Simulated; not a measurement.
# Relaxation around a P vacancy in NaP

A P vacancy in NaP, a crystal with space group P2₁2₁2₁: neutral, in a supercell of 63 atoms whose total spin moment was set to 1 μB. The atoms were relaxed with PBEsol.

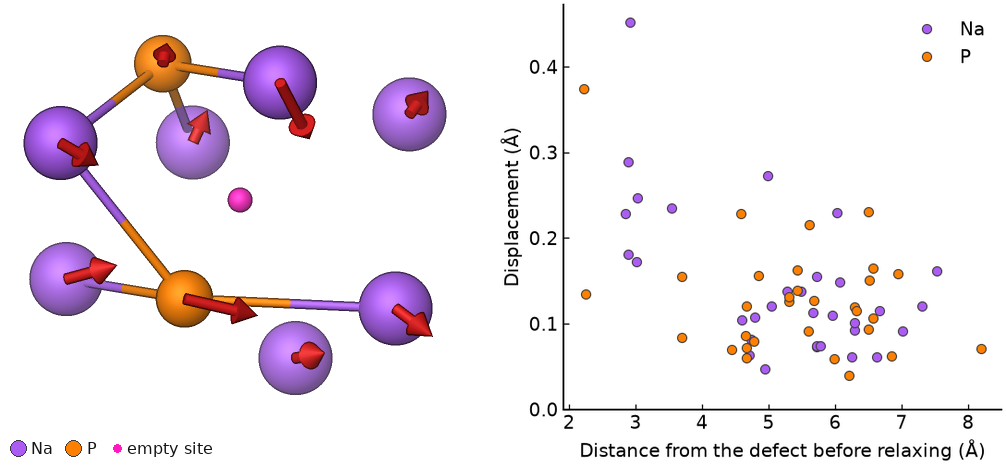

Left: the surroundings of the defect before relaxing, with arrows 3 times as long as the displacements. Right: how far each atom moves.

The nearest neighbours of the empty site are two P. Some of them move toward it and others away: P from 2.22–2.25 Å to 2.11–2.33 Å. Most of their motion is sideways. The largest displacement is 0.45 Å; beyond 5.6 Å, half the shortest distance between a defect and its periodic image, no atom moves by more than 0.24 Å.

Run time: 1.8 min on 4 threads of Arm Neoverse V2, shared host (relaxation of atoms, PBEsol, spin-polarised, Na32P31, 63 atoms, k-mesh 1×1×1, cutoff 420 eV).
